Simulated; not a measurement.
## CaF2 (Fluorite, Fm-3m): ε∞ along the axis against strain, fitted and tested on a withheld row

System: CaF2 (Fluorite, Fm-3m), 2 F and 1 Ca in the cell. From the study “CaF2 (Fluorite, Fm-3m) under uniaxial strain along [001]”.

Method: DFT LDA, scalar-relativistic, plane waves, PAW; PAW set soft_1. Settings shared by all rows: cutoff 420 eV, 8×8×8 k-mesh. The PAW files were made for PBE; the program adapts parts of them to the functional of the run, but their partial waves stay those of PBE, an approximation that was not tested in this session. Only the zone centre was solved, so an instability at another wavevector cannot show here.

Stress is positive in compression; energies are extrapolated to zero smearing, and E0 is that at rest; the edges not held and the atoms are relaxed in each cell.

Results; the value marked ? is withheld:

```tsv
strain (%)	ε∞ along the axis
-4	2.3450
-3	2.3509
-2	2.3570
-1	2.3633
0	2.3696
1	2.3763
2	2.3830
3	?
4	2.3967
```

Q: Choose a law, fit it, and give the withheld ε∞ along the axis (strain = 3 %).

**Law.** No simple law fixes how ε∞ follows the strain; it is smooth while the state stays the same, so a cubic is fitted. In symbols, ε∞ = c0 + c1 x + c2 x² + c3 x³, x in %.

**Fit.** Least squares on 8 rows gives c0 = 2.36969, c1 = 0.0065093, c2 = 7.2807e-5 and c3 = -2.9240e-6.

```tsv
strain (%)	computed	fit	computed − fit
-4	2.3450	2.34500	0.00000
-3	2.3509	2.35090	0.00000
-2	2.3570	2.35699	0.00001
-1	2.3633	2.36326	0.00004
0	2.3696	2.36969	-0.00009
1	2.3763	2.37627	0.00003
2	2.3830	2.38298	0.00002
4	2.3967	2.39670	0.00000
```

At zero strain ε∞ changes by 0.275 % for each percent of strain.

**Prediction.** At strain = 3 % the law predicts 2.38979. The computed value is 2.3898, within one unit of its last digit of the prediction. The row lies between fitted rows, so this is an interpolation. The miss is of the size of the rounding of the printed values.

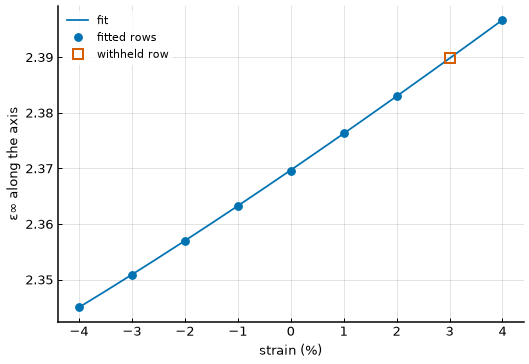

The rows, the fitted law and the withheld row.

Wall times in the study that this comes from, which may hold more runs than are used here (LDA, CaF2, 3 atoms, k-mesh 8×8×8, cutoff 420 eV), all on 4 threads of Intel Xeon at 2.50GHz (Skylake/Cascade Lake), shared host:

| run | runs | wall time |
| --- | --- | --- |
| cell relaxation | 10 | 3.1 to 11 s each |
| DFPT phonons | 9 | 21 to 73 s each |

[Logs are printed without paths, hosts, clocks, repeated set-up lines and the standing remarks that a program may print on its own settings, such as how far it seeks lower states.]

[Hosts, paths, dates, database ids (printed as entryN), source tags and the programs' standing remarks are cut or masked in the printed files.]
